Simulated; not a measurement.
# AlP: phonon dispersion

AlP (space group F4̄3m, No. 216), with a = 5.505 Å. The plot shows phonons computed with PBE by linear response on a 4 × 4 × 4 mesh of wavevectors (a plane-wave cutoff of 420 eV and 8 × 8 × 8 k-points). Acoustic and optical branches have colours of their own. The density of states beside it is slightly smoothed.

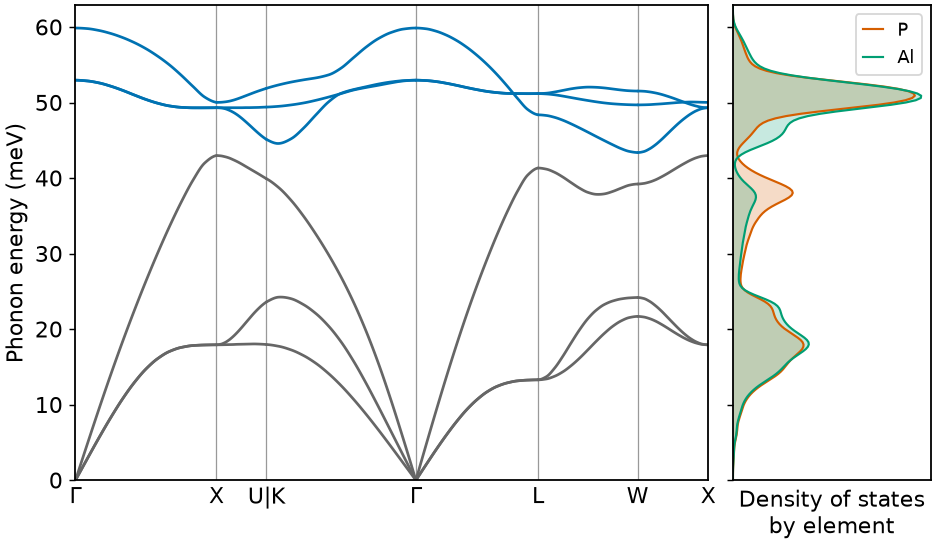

The primitive cell holds two atoms, which makes six branches: three acoustic ones and three optical ones. The density of states peaks near 51.0 meV; half of all modes lie below 42.8 meV. The slopes of the acoustic branches next to Γ give speeds of sound towards X of 4.5 km/s for the two transverse waves and 7.6 km/s for the longitudinal one. Along Γ–X, for example, the two lowest branches coincide: they are the transverse acoustic pair, which reaches 17.9 meV at X. The zero-point energy comes to 55 meV per atom. The LO–TO splitting is included. It puts the highest mode at Γ, approached from X, at 59.9 meV; without it all modes there would lie at 53.0 meV or below.

```
point                   frequencies (meV)
    Γ           0.0 (3×), 53.0 (2×), 59.9
    X    17.9 (2×), 43.0, 49.3 (2×), 50.0
 U, K  18.0, 23.6, 39.9, 45.1, 49.4, 51.9
    L    13.3 (2×), 41.3, 48.4, 51.2 (2×)
    W  21.7, 24.2, 39.2, 43.4, 49.7, 51.5
```

Cost of the run (DFPT phonons, PBE, AlP, 2 atoms, k-mesh 8×8×8, cutoff 420 eV, q-mesh 4×4×4): 34 s of wall time on 4 threads of Arm Neoverse V2, shared host.
